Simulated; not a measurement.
Single-point calculation of Cu$_{3}$H

System: Cu$_{3}$H.
Method: UKS PBE0-D4/def2-TZVP.

The geometry comes from this level: PBE-D4/def2-TZVP.

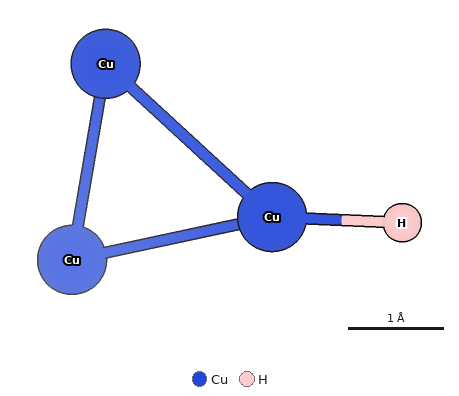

Figure 1. The structure (ball-and-stick view, seen at a tilt). Sticks mark near contacts. Bond lengths as drawn: Cu–Cu 2.29 to 2.47 Å and Cu–H 1.52 Å.

The input
```yaml
crystal:
  periodic: [false, false, false]
  atoms:
    - {symbol: Cu, position_ang: [0.055850, 0.402942, -0.584153]}
    - {symbol: Cu, position_ang: [-0.344325, -0.170569, 1.709686]}
    - {symbol: Cu, position_ang: [0.268709, -1.890444, 0.320929]}
    - {symbol: H, position_ang: [0.019755, 1.658071, -1.446461]}
basis:
  gaussian: {orbitals: def2-TZVP, initial_orbitals: start.molden}
magnetization: {spin_polarized: true, initial_magnetization: 0}
hamiltonian: {xc: pbe0, dispersion: d4}
output: {orbitals: {seedname: orbitals}}
```

Hardware: 4 threads of Arm Neoverse V2, 23 GiB of memory available, shared host.

Command:
```bash
dft run in.yaml --threads 4 --pin off --events-out ev --progress --plain --max-ram 3916MiB
```

The program's output
```
Functional definition: PBE0
  name "PBE0"
  cite "Adamo & Barone, J. Chem. Phys. 110, 6158 (1999) doi:10.1063/1.478522"
  cite "Perdew, Burke & Ernzerhof, Phys. Rev. Lett. 77, 3865 (1996) doi:10.1103/PhysRevLett.77.3865"
  parent pbe
  parameter a = 0.25
  parameter kappa = 0.804
  parameter beta = 0.06672455060314922
  exchange = (1 - a)*pbe_x(kappa = kappa, mu = beta*pi^2/3) + a*exact_x
  correlation = pbe_c(beta = beta)
1467 factors; integrals over basis functions are off by at most 8.0e-4 eV
mean field evaluation 1: about -133916.4207 eV, gradient 1.0e2 eV
mean field evaluation 2: about -133918.6143 eV, gradient 4.7e0 eV
mean field evaluation 4: about -133919.0564 eV, gradient 5.5e-1 eV
mean field evaluation 8: about -133919.0586 eV, gradient 3.0e-5 eV
mean field evaluation 16: about -133918.9327 eV, gradient 4.0e-1 eV
mean field evaluation 32: about -133919.0288 eV, gradient 1.4e0 eV
mean field -133919.05857990 eV, -4921.4346292133 hartree, gradient 3.0e-5 eV, S^2 0.000000; 2 other end points of the search recorded, 0 dependent functions left out
reference -133919.05861547 eV, -4921.4346305205 hartree; 44, 44 occupied and 97, 97 virtual orbitals, 1467 factors
Total energy: -133919.14919943 eV, -4921.4379594194 hartree
```

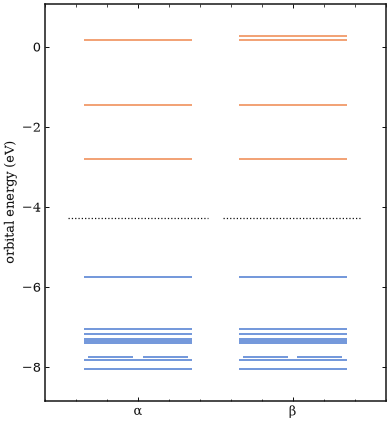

Figure 2. Orbital energies near the frontier for α and β spins; the dotted line parts filled from empty levels, and levels within 0.02 eV of each other stand side by side. α: highest filled −5.75 eV, lowest empty −2.80 eV, 2.95 eV apart; β: highest filled −5.75 eV, lowest empty −2.80 eV, 2.95 eV apart.

Summary

| quantity | value |
| --- | --- |
| outcome | converged |
| total energy | −133919.1492 eV |
| mean-field energy | −133919.0586 eV |
| dispersion energy | −0.0906 eV |
| SCF solution under orbital rotations | stable |
| HOMO | −5.75 eV |
| LUMO | −2.80 eV |
| wall time | 9.5 s (CPU time 29 s) |
| peak memory | 0.59 GiB |
